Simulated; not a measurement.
Run report: VMoS₄, single-point calculation

The run: single-point calculation of VMoS₄ (F-43m, 6 atoms in the cell). Method and program: DFT PBE, scalar-relativistic, plane waves, PAW, spin-polarised.

The structure was made by a generator, so it may or may not be a known phase. Figures and captions count atoms from 1; the log counts them from 0 in places.

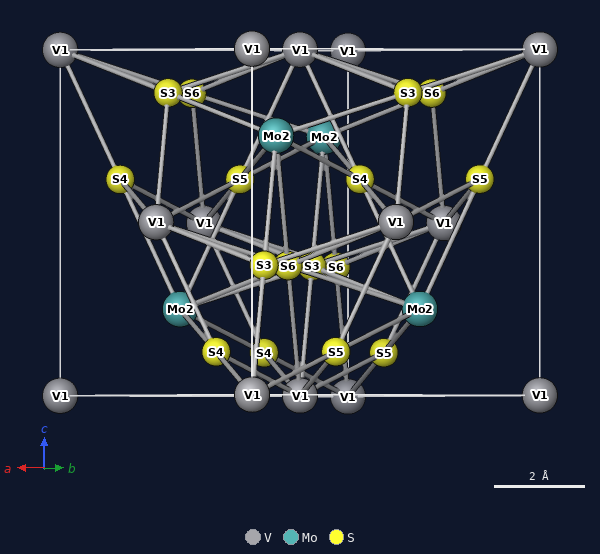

Figure 1. The structure (ball-and-stick view of the cell 4 times as large as that of the calculation, set on its symmetry axes, seen at an oblique angle; atoms are numbered from 1 in the order of the input). An atom can appear more than once, as a periodic image.

### The input
```yaml
crystal:
  lattice:
    - [0.0, 3.85451422, 3.85451422]
    - [3.85451422, 0.0, 3.85451422]
    - [3.85451422, 3.85451422, 0.0]
  atoms:
    - { symbol: V, position: [0.0, 0.0, 0.0], spin: 2.0 }
    - { symbol: Mo, position: [0.25, 0.25, 0.25], spin: -1.0 }
    - { symbol: S, position: [0.62522651, 0.62522651, 0.12432047] }
    - { symbol: S, position: [0.62522651, 0.12432047, 0.62522651] }
    - { symbol: S, position: [0.62522651, 0.62522651, 0.62522651] }
    - { symbol: S, position: [0.12432047, 0.62522651, 0.62522651] }
basis:
  ecutwfc: 420
kpoints:
  mp_grid: { grid: [4, 4, 4] }
hamiltonian:
  xc: pbe
scf:
  occupations: { method: gaussian, width: 0.1 }
  lower_state_search: "off"
output:
  forces: true
  stress: true
  eigenvalues: true
  populations: true
magnetization:
  spin_polarized: true
```

Hardware: 1 thread of Intel Xeon @ 2.50GHz (Skylake/Cascade Lake), 189 GiB of memory available, shared host.

Run as:
```bash
dft run input.yaml --threads 1 --pin off --max-ram 2560MiB --backend cpu --events-out ev --progress --plain --runs-dir out
```

### What the program printed
```
Engine: dft, x86_64-unknown-linux-gnu
Pseudopotentials: kind: paw
Pseudopotential: V, paw, valence charge 13, recommended cutoff 420 eV (normal), V.paw
Pseudopotential: Mo, paw, valence charge 14, recommended cutoff 420 eV (normal), Mo.paw
Pseudopotential: S, paw, valence charge 6, recommended cutoff 420 eV (normal), S.paw
Functional definition: PBE
  parameter kappa = 0.804
  parameter beta = 0.06672455060314922
  exchange = pbe_x(kappa = kappa, mu = beta*pi^2/3)
  correlation = pbe_c(beta = beta)
Crystal: 6 atoms, lattice volume = 114.535 Å³
Basis set: ecut = 420 eV, 2229 PW (Γ), exchange–correlation on 80×80×80 points (8 copies of the dense FFT grid, shifted against one another)
Bands: 33, of which v1, the nominal top of the filled ones, is band 26 counted from 1 (25 counted from 0)
Symmetry: 24 space group operations
Space group: F-43m (ITA 216), of the structure as read, at distance tolerance 4.9e-5 Å
Magnetic group: BNS 216.74 (UNI 1576), of the structure as read, at distance tolerance 4.9e-5 Å
k-points: 8 of 64 (time reversal used)
Non-local potential: V, projectors of the file, l = 0: 3, l = 1: 2, l = 2: 3, l = 3: 1
Non-local potential: Mo, projectors of the file, l = 0: 3, l = 1: 2, l = 2: 2, l = 3: 1
Non-local potential: S, projectors of the file, l = 0: 2, l = 1: 2, l = 2: 2
PAW form: soft (Blöchl's): semilocal exchange-correlation on the pseudo side does not see the compensation charge
PAW one-centre angular grid: V, 590 points (default); XC on 64 Gauss nodes
PAW one-centre angular grid: Mo, 590 points (default); XC on 64 Gauss nodes
PAW one-centre angular grid: S, 110 points (default); XC on 64 Gauss nodes
Initial density: superposition of atomic densities (chi_scale 0.1, normalization cell, long waves kept (reshape's long-wave potential 0.01 eV rms))
Starting moments: Σ|m| = 3 μB on 2 of 6 sites
Initial wavefunctions: pseudopotential atomic-orbital guess
Functional: x = pbe(κ = 0.804, μ = 0.2195149727645171), c = pbe(β = 0.06672455060314922)
SCF iter   1: F=—  HF=-11484.130379 eV  |F-HF|=—  |Δ(HF+E_count)|=         —  Δρ=2.32e-1 (↑1.45e-1 ↓2.32e-1)  dr2=3.06e2  dr2_m=2.06e0  M=0.776 μB ∫|m|=1.024 μB  β_m=0.30  ethr=3.10e-3  ⟨swp⟩=5.3  Hψ=1904  notcnv=0
preconditioner: auto → Kerker (q_TF=auto, 2.384 Å⁻¹)  [metal: Δε(μ)=0.071 eV  Ē_g=6.635 eV  σ=0.100 eV  W_gap=0.36  n_scr=26 (ndim 8)  ℏωp=20.5 eV  f_vac=0.000  D(μ)=9.21/eV (n_scr^D=112)]
spin=Collinear: Kerker preconditioning applied to the charge; magnetization (m = ρ↑ − ρ↓) channel mixes plain (no charge-response kernel on spin).
SCF iter   2: F=—  HF=-11485.969048 eV  |F-HF|=—  |Δ(HF+E_count)|=    1.84e0  Δρ=1.66e-1 (↑1.66e-1 ↓8.75e-2)  dr2=1.14e2  dr2_m=1.95e0  M=-0.776 μB ∫|m|=0.935 μB  β_m=0.30  ethr=3.10e-3  ⟨swp⟩=4.2  Hψ=1608  notcnv=0  defer=31
SCF iter   3: F=—  HF=-11472.987403 eV  |F-HF|=—  |Δ(HF+E_count)|=    1.30e1  Δρ=1.14e-1 (↑1.14e-1 ↓6.09e-2)  dr2=5.36e1  dr2_m=8.07e-1  M=-0.546 μB ∫|m|=0.979 μB  β_m=0.30  ethr=3.10e-3  ⟨swp⟩=3.9  Hψ=1235  notcnv=0  defer=28
SCF iter   4: F=—  HF=-11471.312194 eV  |F-HF|=—  |Δ(HF+E_count)|=    1.68e0  Δρ=9.65e-2 (↑9.65e-2 ↓6.10e-2)  dr2=4.34e1  dr2_m=3.55e-1  M=-0.482 μB ∫|m|=1.055 μB  β_m=0.30  ethr=3.10e-3  ⟨swp⟩=2.9  Hψ=708  notcnv=0  defer=31
SCF iter   5: F=—  HF=-11492.328898 eV  |F-HF|=—  |Δ(HF+E_count)|=    2.10e1  Δρ=2.43e-1 (↑2.12e-1 ↓2.43e-1)  dr2=3.83e2  dr2_m=2.87e-1  M=-0.707 μB ∫|m|=0.811 μB  β_m=0.30  ethr=3.10e-3  ⟨swp⟩=4.1  Hψ=1816  notcnv=0  defer=16
SCF iter   6: F=—  HF=-11468.740331 eV  |F-HF|=—  |Δ(HF+E_count)|=    2.36e1  Δρ=5.65e-2 (↑5.65e-2 ↓5.16e-2)  dr2=2.15e1  dr2_m=1.33e-2  M=-0.239 μB ∫|m|=1.135 μB  β_m=1.00  ethr=3.10e-3  ⟨swp⟩=4.6  Hψ=1440  notcnv=0  defer=29
SCF iter   7: F=—  HF=-11467.888528 eV  |F-HF|=—  |Δ(HF+E_count)|=   8.52e-1  Δρ=2.23e-2 (↑9.75e-3 ↓2.23e-2)  dr2=5.07e-1  dr2_m=2.11e-1  M=0.130 μB ∫|m|=1.813 μB  β_m=1.00  ethr=3.10e-3  ⟨swp⟩=3.2  Hψ=842  notcnv=0  defer=16
SCF iter   8: F=—  HF=-11468.586137 eV  |F-HF|=—  |Δ(HF+E_count)|=   6.98e-1  Δρ=7.14e-2 (↑7.14e-2 ↓2.58e-2)  dr2=1.69e1  dr2_m=1.05e0  M=0.636 μB ∫|m|=3.395 μB  β_m=1.00  ethr=9.95e-4  ⟨swp⟩=3.2  Hψ=1185  notcnv=0  defer=10
SCF iter   9: F=—  HF=-11468.022285 eV  |F-HF|=—  |Δ(HF+E_count)|=   5.64e-1  Δρ=1.26e-2 (↑8.55e-3 ↓1.26e-2)  dr2=3.65e-1  dr2_m=4.37e-2  M=0.425 μB ∫|m|=3.777 μB  β_m=1.00  ethr=9.95e-4  ⟨swp⟩=3.9  Hψ=1298  notcnv=0  defer=9
SCF iter  10: F=—  HF=-11468.188935 eV  |F-HF|=—  |Δ(HF+E_count)|=   1.67e-1  Δρ=2.56e-2 (↑2.56e-2 ↓8.47e-3)  dr2=6.57e-1  dr2_m=2.95e-1  M=0.686 μB ∫|m|=4.692 μB  β_m=1.00  ethr=7.16e-4  ⟨swp⟩=2.2  Hψ=972  notcnv=0  defer=11
SCF iter  11: F=—  HF=-11468.302481 eV  |F-HF|=—  |Δ(HF+E_count)|=   1.14e-1  Δρ=1.92e-2 (↑1.92e-2 ↓9.35e-3)  dr2=1.06e0  dr2_m=9.23e-2  M=0.121 μB ∫|m|=4.779 μB  β_m=0.30  ethr=7.16e-4  ⟨swp⟩=3.4  Hψ=923  notcnv=0  defer=14
SCF iter  12: F=—  HF=-11468.384074 eV  |F-HF|=—  |Δ(HF+E_count)|=   8.16e-2  Δρ=8.01e-3 (↑4.89e-3 ↓8.01e-3)  dr2=9.81e-2  dr2_m=2.92e-2  M=0.284 μB ∫|m|=5.091 μB  β_m=1.00  ethr=7.16e-4  ⟨swp⟩=1.6  Hψ=579  notcnv=0  defer=17
SCF iter  13: F=—  HF=-11468.468088 eV  |F-HF|=—  |Δ(HF+E_count)|=   8.40e-2  Δρ=5.86e-3 (↑5.62e-3 ↓5.86e-3)  dr2=1.10e-3  dr2_m=3.41e-2  M=0.246 μB ∫|m|=5.481 μB  β_m=1.00  ethr=1.92e-4  ⟨swp⟩=2.1  Hψ=637  notcnv=0  defer=16
SCF iter  14: F=—  HF=-11468.525202 eV  |F-HF|=—  |Δ(HF+E_count)|=   5.71e-2  Δρ=1.12e-2 (↑1.12e-2 ↓1.53e-3)  dr2=2.23e-1  dr2_m=4.06e-2  M=0.311 μB ∫|m|=5.849 μB  β_m=1.00  ethr=2.15e-6  ⟨swp⟩=3.1  Hψ=1125  notcnv=0  defer=16
SCF iter  15: F=—  HF=-11468.557498 eV  |F-HF|=—  |Δ(HF+E_count)|=   3.23e-2  Δρ=1.08e-2 (↑1.08e-2 ↓2.41e-3)  dr2=1.68e-1  dr2_m=3.89e-2  M=-0.041 μB ∫|m|=5.750 μB  β_m=0.30  ethr=2.15e-6  ⟨swp⟩=3.4  Hψ=1217  notcnv=0  defer=18
Mixer restart at iter 15: flushing history
spin-set hold released at iteration 15 (site moments' squared step at or under half its running peak, from the soft ceiling on): the magnetisation degrees of freedom join the quasi-Newton model from the next iteration; the mixer history was flushed
SCF iter  16: F=—  HF=-11468.605389 eV  |F-HF|=—  |Δ(HF+E_count)|=   4.79e-2  Δρ=1.66e-2 (↑1.66e-2 ↓2.57e-3)  dr2=6.96e-1  dr2_m=5.91e-2  M=0.382 μB ∫|m|=6.160 μB  β_m=0.14  ethr=2.15e-6  ⟨swp⟩=3.2  Hψ=1162  notcnv=0  defer=20  recentre
SCF iter  17: F=—  HF=-11468.575660 eV  |F-HF|=—  |Δ(HF+E_count)|=   2.97e-2  Δρ=6.80e-3 (↑6.80e-3 ↓2.55e-3)  dr2=6.01e-2  dr2_m=1.81e-2  M=-0.015 μB ∫|m|=5.846 μB  β_m=0.10  ethr=2.15e-6  ⟨swp⟩=2.9  Hψ=1179  notcnv=0  defer=22
SCF iter  18: F=—  HF=-11468.598023 eV  |F-HF|=—  |Δ(HF+E_count)|=   2.24e-2  Δρ=2.33e-3 (↑2.33e-3 ↓1.62e-3)  dr2=1.71e-3  dr2_m=3.85e-3  M=0.045 μB ∫|m|=5.974 μB  β_m=0.10  ethr=2.15e-6  ⟨swp⟩=2.3  Hψ=948  notcnv=0  defer=24
SCF iter  19: F=—  HF=-11468.614775 eV  |F-HF|=—  |Δ(HF+E_count)|=   1.68e-2  Δρ=1.99e-3 (↑1.99e-3 ↓1.48e-3)  dr2=1.35e-3  dr2_m=2.93e-3  M=0.000 μB ∫|m|=6.032 μB  β_m=0.40  ethr=2.15e-6  ⟨swp⟩=2.4  Hψ=919  notcnv=0  defer=24
SCF iter  20: F=—  HF=-11468.627579 eV  |F-HF|=—  |Δ(HF+E_count)|=   1.28e-2  Δρ=8.64e-4 (↑8.64e-4 ↓7.47e-4)  dr2=1.21e-3  dr2_m=4.58e-4  M=-0.102 μB ∫|m|=6.181 μB  β_m=0.70  ethr=2.15e-6  ⟨swp⟩=2.8  Hψ=1010  notcnv=0  defer=24
SCF iter  21: F=—  HF=-11468.628326 eV  |F-HF|=—  |Δ(HF+E_count)|=   7.47e-4  Δρ=8.86e-4 (↑8.86e-4 ↓2.08e-4)  dr2=1.23e-3  dr2_m=2.45e-4  M=-0.129 μB ∫|m|=6.212 μB  β_m=0.85  ethr=2.15e-6  ⟨swp⟩=2.4  Hψ=820  notcnv=0  defer=24
SCF iter  22: F=—  HF=-11468.628416 eV  |F-HF|=—  |Δ(HF+E_count)|=   9.03e-5  Δρ=1.45e-4 (↑1.45e-4 ↓1.07e-4)  dr2=2.66e-5  dr2_m=1.25e-5  M=-0.129 μB ∫|m|=6.236 μB  β_m=0.93  ethr=2.15e-6  ⟨swp⟩=2.2  Hψ=678  notcnv=0  defer=24
SCF iter  23: F=—  HF=-11468.628413 eV  |F-HF|=—  |Δ(HF+E_count)|=   3.14e-6  Δρ=1.30e-4 (↑1.30e-4 ↓5.11e-5)  dr2=3.85e-5  dr2_m=5.08e-6  M=-0.119 μB ∫|m|=6.234 μB  β_m=0.93  ethr=5.22e-8  ⟨swp⟩=2.2  Hψ=801  notcnv=0  defer=24
SCF iter  24: F=—  HF=-11468.628413 eV  |F-HF|=—  |Δ(HF+E_count)|=   1.64e-7  Δρ=1.45e-5 (↑1.45e-5 ↓5.68e-6)  dr2=2.71e-7  dr2_m=7.17e-8  M=-0.120 μB ∫|m|=6.232 μB  β_m=0.96  ethr=5.22e-8  ⟨swp⟩=1.4  Hψ=513  notcnv=0  defer=24
SCF iter  25: F=—  HF=-11468.628413 eV  |F-HF|=—  |Δ(HF+E_count)|=   1.62e-7  Δρ=1.82e-5 (↑1.82e-5 ↓3.73e-6)  dr2=7.94e-7  dr2_m=7.92e-8  M=-0.120 μB ∫|m|=6.232 μB  β_m=0.96  ethr=5.31e-10  ⟨swp⟩=2.0  Hψ=914  notcnv=0  defer=24
SCF iter  26: F=-11468.628413 eV  HF=-11468.628413 eV  |F-HF|=8.58e-8  |Δ(HF+E_count)|=   1.91e-8  Δρ=6.78e-6 (↑6.78e-6 ↓1.17e-6)  dr2=9.32e-8  dr2_m=1.17e-8  M=-0.120 μB ∫|m|=6.232 μB  ethr=1.96e-10  ⟨swp⟩=7.1  Hψ=2106  notcnv=0
SCF 1 converged in 26 iterations: F = -11468.628413 eV  dr2 = 9.32e-8
  greatest PAW one-centre occupation: 0.999 electrons in one spin orbital (limit 2), on the V atom at site 0 (counted from 0), in its partial waves of l = 0
```

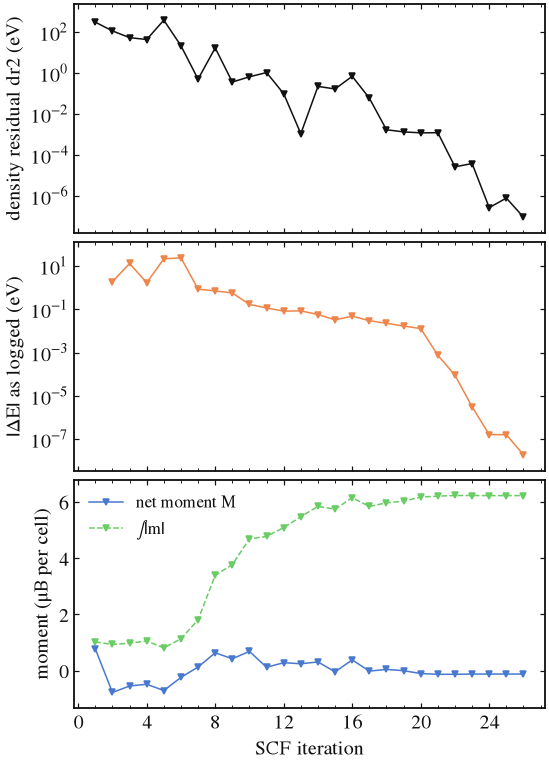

Figure 2. Convergence of the self-consistent field: density residual dr2, size of the energy change and magnetic moment against the SCF iteration. The residual falls unevenly and jumps up by a factor of two or more 5 times on the way down. The net moment goes from 0.8 to −0.1 μB per cell, with excursions between −0.8 and 0.8 on the way.

```
SCF converged after 26 iterations
Magnetization: -0.1197 μB (25.4402 up, 25.5598 down)
Absolute magnetization: 6.2323 μB (∫|ρ↑−ρ↓|, with the PAW one-centre terms)
Spin contamination: 2.9653 ħ² per cell (⟨S²⟩ above its minimum at these occupations)
Per-site moments (μB) at R_I (Å): [(2.804796888023152, 1.3181310662263066), (-2.819747764180272, 1.3185654208464128), (0.0003566487088383635, 1.1222533669059698), (0.0003566487088386849, 1.1222533669059698), (0.0003566487088383459, 1.1222533669059698), (0.0003566487088384748, 1.1222533669059698)]
Free energy (F): -11468.628413 eV
Harris-Foulkes:  -11468.628413 eV  (|F-HF|=8.58e-8)
Internal energy: -11468.587999 eV  (E = F + TS)
E sigma→0 (E₀):  -11468.608206 eV
Entropy (-TS):   -0.040414 eV (-6.736 meV/atom)
Fermi energy:    9.757475 eV
--- Per-component energies (eV) ---
  E_band       = -369.229554
  E_kinetic    = 1183.331722
  E_local      = -2861.673421  (includes V_loc(G=0)·N_el)
  E_nonlocal   = 227.179249
  E_hartree    = 1089.655472
  E_xc         = -690.320630
  E_vxc        = -728.037238  (∫ρ·V_xc dr)
  E_paw        = -6720.231019  (= ΣΔE_a)
  E_vpaw       = -369.330079  (= ΣTr[D̂ρ^β])
  E_aug_tail   = 0.000307  (compensation charges beyond the density's cutoff)
  E_ewald      = -3696.529680
  E_smearing   = -0.040414  (= −TS)
  E_closure    = -0.000000  (closes the sum)
  Σ components = -11468.628413   (vs F -11468.628413, Δ=0.00e0)
--- Forces (eV/Å), atoms counted from 1 ---
  atom   1  V      0.00000000    -0.00000000     0.00000000
  atom   2  Mo     0.00000000     0.00000000     0.00000000
  atom   3  S      0.03037831     0.03037831    -0.03037831
  atom   4  S      0.03037831    -0.03037831     0.03037831
  atom   5  S     -0.03037831    -0.03037831    -0.03037831
  atom   6  S     -0.03037831     0.03037831     0.03037831
  max |Σ_I F_I| component: 6.25e-17 eV/Å
--- Stress (GPa, compression-positive) ---
       -7.741817      -0.000000       0.000000
       -0.000000      -7.741817      -0.000000
        0.000000      -0.000000      -7.741817
  P = ⅓ Tr σ = -7.7418 GPa (-77.418 kbar)
--- Band table (eV; the first three rows and the last of 16) ---
  k-point 0 ↑: bands = ["-55.3580", "-50.2143", "-29.2279", "-29.2279", "-29.2279", "-24.1746", "-24.1746", "-24.1746", "-6.1120", "-2.1685", "-2.1685", "-2.1685", "1.7895", "3.9246", "3.9246", "3.9246", "5.0143", "5.0143", "8.4004", "9.1326", "9.1326", "9.1326", "9.9886", "9.9886", "10.4715", "10.4715", "10.4715", "11.0004", "11.0004", "11.0004", "11.8340", "11.8340", "11.9731"]
  k-point 1 ↑: bands = ["-55.3580", "-50.2143", "-29.2280", "-29.2280", "-29.2280", "-24.1750", "-24.1746", "-24.1746", "-5.8349", "-3.0105", "-2.2300", "-2.2300", "2.5635", "4.2423", "4.2462", "4.2462", "5.3316", "5.3316", "8.5224", "8.5224", "8.9133", "9.2600", "9.6911", "9.6911", "9.8467", "9.8564", "9.8564", "10.5005", "10.7633", "11.1322", "11.1322", "11.3376", "11.3376"]
  k-point 2 ↑: bands = ["-55.3580", "-50.2143", "-29.2281", "-29.2280", "-29.2280", "-24.1754", "-24.1747", "-24.1747", "-5.3978", "-3.8549", "-2.2885", "-2.2885", "2.7840", "4.4839", "4.4839", "6.0148", "6.5231", "6.5231", "6.8399", "6.8399", "7.1546", "8.5505", "9.4863", "9.4863", "9.7292", "9.7292", "9.9054", "10.5299", "10.7623", "10.7623", "11.5622", "11.5622", "11.7448"]
  k-point 7 ↓: bands = ["-52.7026", "-52.0306", "-26.5951", "-26.5950", "-26.5928", "-26.1966", "-26.1944", "-26.1942", "-4.6955", "-4.6463", "-2.4378", "-2.4169", "4.4268", "4.4270", "4.5069", "4.6668", "6.3973", "6.4624", "6.6943", "6.9741", "8.1068", "8.7888", "8.8828", "9.0061", "9.0995", "9.1272", "9.7423", "10.2377", "10.3387", "11.4671", "11.5336", "12.1332", "12.1391"]
--- Löwdin populations: 6 sites ---
  site symbol       q [e]    m [muB]
     0      V     12.2894     3.1175
     1     Mo     13.6423    -3.2277
     2      S      6.1540    -0.0057
     3      S      6.1540    -0.0057
     4      S      6.1540    -0.0057
     5      S      6.1540    -0.0057
  spilling = 0.008865 (of n_electrons = 51.000000)
```

### File populations.tsv
```
# site	symbol	l	j	q_up	q_dn
# orbitals = lowdin
# n_electrons = 51.000000
# spilling = 0.008865
0	V	0_3S	-	0.998559	0.998922
0	V	0_4S	-	0.307105	0.228241
0	V	1_3P	-	2.998335	2.999006
0	V	2_3D	-	3.399445	0.359752
1	Mo	0_4S	-	0.996654	0.996489
1	Mo	0_5S	-	0.256491	0.317753
1	Mo	1_4P	-	2.998576	2.998299
1	Mo	2_4D	-	0.955569	4.122497
2	S	0_3S	-	0.977539	0.983103
2	S	1_3P	-	2.096617	2.096789
3	S	0_3S	-	0.977539	0.983103
3	S	1_3P	-	2.096617	2.096789
4	S	0_3S	-	0.977539	0.983103
4	S	1_3P	-	2.096617	2.096789
5	S	0_3S	-	0.977539	0.983103
5	S	1_3P	-	2.096617	2.096789
```

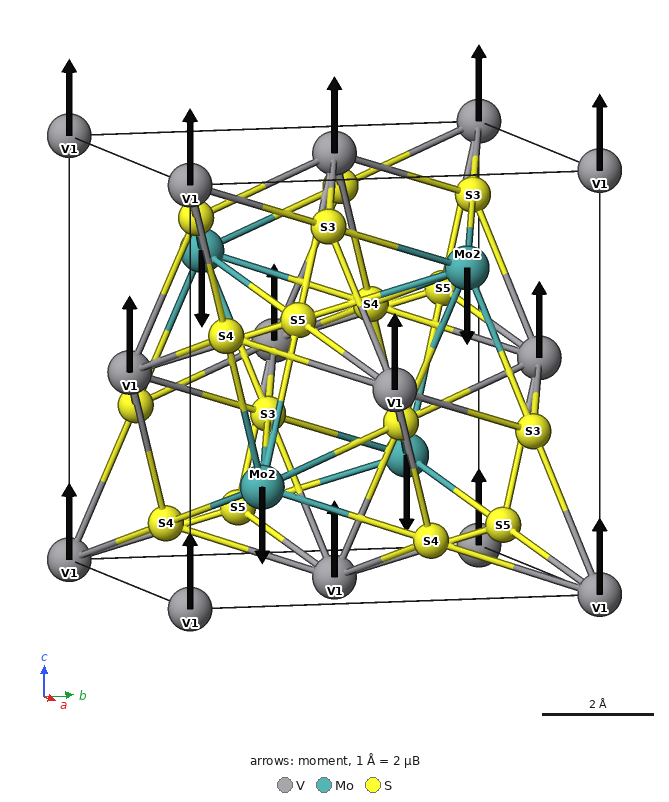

Figure 3. Magnetic moments of the sites as black arrows (ball-and-stick view of the cell 4 times as large as that of the calculation, set on its symmetry axes, seen slightly off an axis; atoms are numbered from 1 in the order of the input); small moments hardly show. The run is collinear, so the axis drawn is arbitrary. Site moments: Mo2 (−2.82 μB); V1 (2.80 μB). They are counted near the atoms and needn't add up to the moment of the cell.

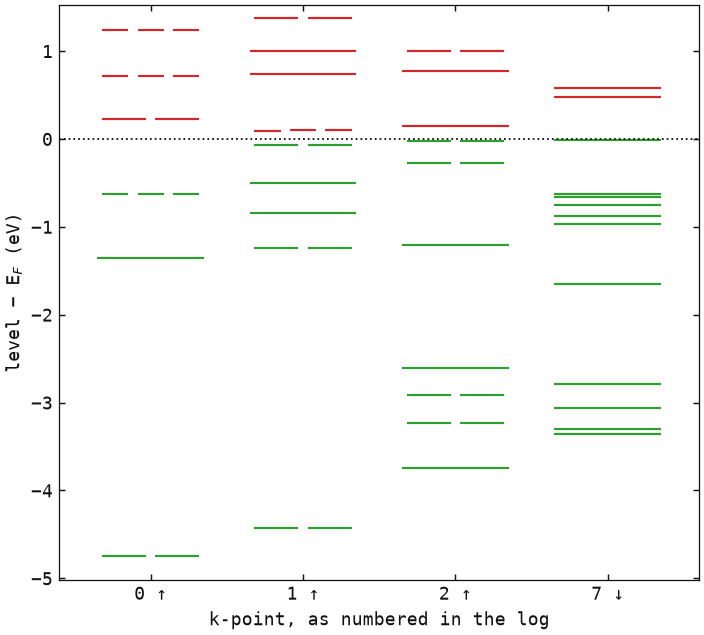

Figure 4. Kohn–Sham levels near the Fermi level (dotted) at the few k-points that the log prints; levels within 0.02 eV of each other stand side by side. The system is metallic on the full mesh.

### Results in brief

```tsv
quantity	value
outcome	converged
space group (tolerance 0.01 Å)	F-43m (216)
electrons treated	51
free energy	−11468.6284 eV
Fermi energy	9.757 eV
gap on the k-point mesh	none (metallic)
net moment of the cell	−0.12 μB
integrated absolute moment	6.23 μB
pressure	−7.74 GPa
largest force (length of the vector)	0.053 eV/Å
wall time	32 s
peak memory	0.41 GiB
```

The cell is under a tension of 7.7 GPa at this level, so it is not at its equilibrium volume.
